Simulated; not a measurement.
# Electron–phonon coupling along the phonon dispersion of PtGe

PtGe (space group Pnma, No. 62), a = 5.811 Å, b = 3.768 Å and c = 6.163 Å. Computed with PBE: phonons by linear response on 2 × 4 × 2 wavevectors and couplings interpolated to a 12 × 16 × 8 mesh, at the computed lattice constants. The area of each dot shows the half width of that phonon.

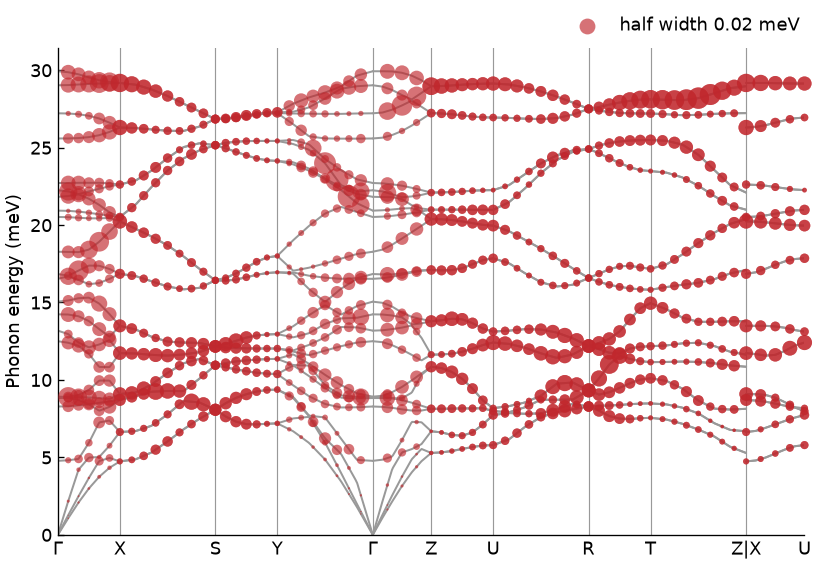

Phonons decay into electron–hole pairs, which gives them a width. The largest half width on these lines is 0.042 meV, for a phonon of 22.9 meV between Γ and Y, about 38 % of the way from Γ. Dots stand at the 63 wavevectors for which widths are at hand; bare stretches of the lines say nothing on damping. Summed over the whole zone the coupling constant is λ = 0.38.

Spin–orbit coupling is left out; with Pt in the crystal it can change these values noticeably.

Measured cost: 3.3 min on 1 × NVIDIA GB200 (shared by up to 2 runs) with 16 threads of Arm Neoverse V2, shared host (DFPT phonons and electron-phonon coupling, PBE, GePt, 8 atoms, k-mesh 6×8×6, cutoff 420 eV, q-mesh 2×4×2, dense mesh 12×16×8).
